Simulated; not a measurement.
# GaN (P6_3mc): mode 6 B1 against carriers, fitted and tested on a withheld row

The database entry behind the starting cell differs from later determinations by our own check (about 0.3 % short, ideal inner coordinate), so it need not match the best structure at ambient conditions.

System: GaN (P6_3mc), 2 N and 2 Ga in the cell. Cell as run: a = 3.152, b = 3.152, c = 5.138 Å, angles 90.0, 90.0, 120.0°, 4 atoms. From the study “GaN (P6_3mc): zone-centre modes against carrier density”.

Method: DFT LDA, scalar-relativistic, plane waves, PAW; PAW set soft_1. Settings shared by all rows: cutoff 420 eV. At 2 and 10 × 10²⁰ cm⁻³ the coarser mesh moves the optical modes by up to 0.29 cm⁻¹, a measure of the error left by the mesh there. The response is adiabatic: the carriers follow the ions at once. Where they cannot, as for a zone-centre mode faster than their scattering, measured shifts differ, and line shapes are not given here. The background stands for dopants without their size, scattering or local bonds, and the cell is that of the neutral crystal, although carriers also change the volume at rest, which would shift the modes as well. Spin-orbit coupling, which splits the valence bands that hold the holes, is left out.

Electrons count positive and holes negative; without the LO-TO term; modes are tracked from the neutral crystal by their patterns, and those within 0.3 cm⁻¹ of each other stand once; the cell of the neutral crystal is kept and the atoms are relaxed where symmetry leaves them free; all runs use 26×26×15 k points and Fermi-Dirac smearing of 0.03 eV.

The table, with one value held back:

```
carriers (10²⁰ cm⁻³)  mode 6 B1 (cm⁻¹)
                 -15            325.23
                 -10                 ?
                  -6            331.15
                  -4            332.63
                  -2            334.20
                  -1            335.04
                   0            335.92
```

Fit the rows given and predict the mode 6 B1 at carriers = -10 10²⁰ cm⁻³.

**Law.** No simple law fixes the shift; it is smooth in the density once the band edge is well sampled, so an empirical parabola is fitted to the doped rows. In symbols, ω = c0 + c1 x + c2 x², x in 10²⁰ cm⁻³, with mode 6 B1 in cm⁻¹.

**Fit.** Least squares on 5 rows gives c0 = 335.856, c1 = 0.83836 and c2 = 0.0086687.

```
carriers (10²⁰ cm⁻³)  computed      fit  computed − fit
                 -15    325.23  325.231          -0.001
                  -6    331.15  331.138           0.012
                  -4    332.63  332.641          -0.011
                  -2    334.20  334.214          -0.014
                  -1    335.04  335.026           0.014
```

At x = -4 the slope c1 + 2 c2 x is 0.769 cm⁻¹ for each 10²⁰ cm⁻³.

**Prediction.** At carriers = -10 10²⁰ cm⁻³ the law predicts 328.339 cm⁻¹. The computed value is 328.39 cm⁻¹, 0.051 above the prediction (under 0.1 % of it). The row lies between fitted rows, so this is an interpolation. The miss is 4.4 times the rms residual of the fit, 0.011.

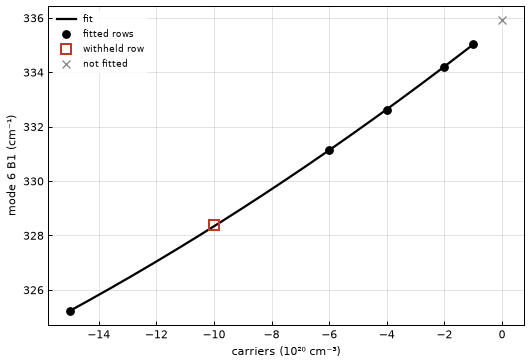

The rows, the fitted law and the withheld row.

Wall times in the study that this comes from, which may hold more runs than are used here (LDA, GaN, 4 atoms, cutoff 420 eV), all on 8 threads of Intel Xeon at 2.70GHz, shared host:

| run | charge | k-mesh | runs | wall time |
| --- | --- | --- | --- | --- |
| cell relaxation | 0 | 12×12×6 | 2 | 2.8 to 10 s each |
| relaxation of atoms | 0 to +0.066301 | 26×26×15 | 7 | 13 to 31 s each |
| DFPT phonons | 0 to +0.066301 | 21×21×12 to 26×26×15 | 9 | 2.3 to 5 min each |

[Logs are printed without paths, hosts, clocks, repeated set-up lines and the standing remarks that a program may print on its own settings, such as how far it seeks lower states.]

[Hosts, paths, dates, database ids (printed as entryN), source tags and the programs' standing remarks are cut or masked in the printed files.]
